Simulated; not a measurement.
## Single-point calculation of CHN

The run: single-point calculation of CHN. Method and program: RKS B2PLYP (frozen core)/def2-TZVPPD.

The geometry is one partner of a complex, in the basis of both. The input adds 4 ghost centres (basis functions without nuclei or electrons, not drawn) at the places of a partner molecule, so the energy is that in the basis of the pair. The geometry comes from this level: PBE0-D4/def2-TZVP.

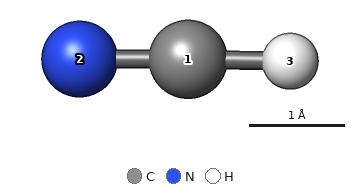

Fig. 1: The structure as given in the input (ball-and-stick view, seen on its broad side; atoms are numbered from 1 in the order of the input).

The input
```yaml
crystal:
  periodic: [false, false, false]
  atoms:
    - {symbol: C, position_ang: [0.229243, -0.139161, 2.165615]}
    - {symbol: N, position_ang: [0.626729, -0.560081, 3.155161]}
    - {symbol: H, position_ang: [-0.135563, 0.245144, 1.225951]}
basis:
  gaussian:
    orbitals: "def2-TZVPPD.json"
    ghost_atoms:
      - {symbol: C, position_ang: [-0.176256, 0.108426, -1.643021]}
      - {symbol: O, position_ang: [-0.617224, 0.708891, -0.703393]}
      - {symbol: H, position_ang: [0.523272, -0.740016, -1.520485]}
      - {symbol: H, position_ang: [-0.450202, 0.376894, -2.679728]}
hamiltonian: {xc: {name: B2PLYP}}
```

Run on 2 CPU threads, shared host.

Run as:
```bash
dft run in.yaml --threads 2 --pin off --events-out ev --progress --plain --max-ram 5222MiB
```

The program's output
```
Functional definition: B2PLYP
  name "B2PLYP"
  cite "Grimme, J. Chem. Phys. 124, 034108 (2006) doi:10.1063/1.2148954"
  cite "Becke, Phys. Rev. A 38, 3098 (1988) doi:10.1103/PhysRevA.38.3098"
  cite "Lee, Yang & Parr, Phys. Rev. B 37, 785 (1988) doi:10.1103/PhysRevB.37.785"
  parameter a = 0.53
  parameter c = 0.27
  exchange = (1 - a)*b88_x + a*exact_x
  correlation = (1 - c)*lyp_c + c*(mp2_os + mp2_ss)
1214 factors; integrals over basis functions are off by at most 8.4e-4 eV
mean field evaluation 1: about -2535.6097 eV, gradient 3.5e1 eV
mean field evaluation 2: about -2535.6105 eV, gradient 3.5e1 eV
mean field evaluation 4: about -2538.1014 eV, gradient 7.5e0 eV
mean field evaluation 8: about -2538.2214 eV, gradient 3.6e-2 eV
mean field -2538.22144712 eV, -93.2779177132 hartree, gradient 8.2e-6 eV, S^2 0.000000; 0 other end points of the search recorded, 0 dependent functions left out
2 core orbitals not correlated: weight in the atoms' cores, before any rotation towards them, 1.000 or more for the frozen orbitals, at most 0.000 for the correlated occupied ones
reference -2538.22156191 eV, -93.2779219317 hartree; 5, 5 occupied and 195, 195 virtual orbitals, 1214 factors
second order -11.66420123 eV of doubles, -0.00000000 eV of singles
Total energy: -2541.37089624 eV, -93.3936578336 hartree
```

Key numbers

| quantity | value |
| --- | --- |
| outcome | converged |
| total energy | −2541.3709 eV |
| mean-field energy | −2538.2216 eV |
| SCF solution under orbital rotations | stable |
| wall time | 3.8 s (CPU time 7.2 s) |
| peak memory | 0.38 GiB |
